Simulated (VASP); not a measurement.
# Band structure of TlBiSe₂

TlBiSe₂, trigonal, space group R3̄m (No. 166); a = 4.210 Å and c = 21.707 Å. The bands below were taken from an LDA calculation by VASP (a plane-wave cutoff of 350 eV and 6 × 6 × 6 k-points). Dots are the computed points. Zero is the top of the valence band.

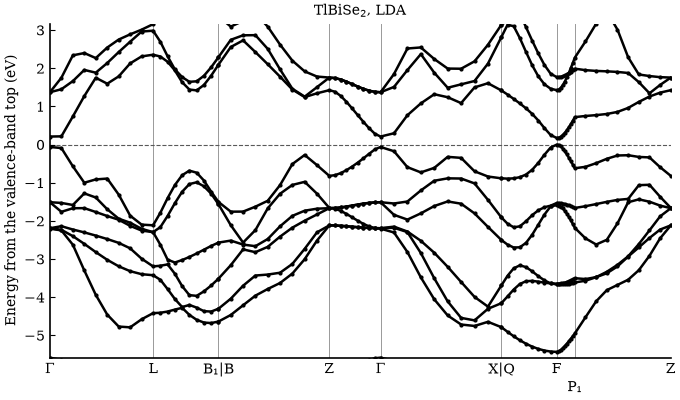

Both band edges lie at F on this path. The gap is 0.17 eV and direct on this path, to within 0.01 eV. The uppermost set of filled bands, six in number, spans 5.4 eV on these lines. The run leaves out spin–orbit coupling, which for Bi and Tl splits and shifts bands noticeably.

| point | highest filled (eV) | lowest empty (eV) | difference (eV) |
| --- | --- | --- | --- |
| Γ | −0.06 | 0.21 | 0.27 |
| L | −2.11 | 2.36 | 4.47 |
| B₁ | −1.50 | 2.09 | 3.60 |
| B | −1.50 | 2.09 | 3.60 |
| Z | −0.82 | 1.43 | 2.25 |
| X | −0.88 | 1.42 | 2.30 |
| Q | −0.88 | 1.42 | 2.30 |
| F | 0.00 | 0.17 | 0.17 |
| P₁ | −0.62 | 0.72 | 1.34 |

The run (VASP, SCF and bands, LDA, TlBiSe2, 4 atoms, k-mesh 6×6×6, cutoff 350 eV) took 2.6 min on 4 MPI ranks of Intel Xeon Platinum 8488C (Sapphire Rapids), shared host.
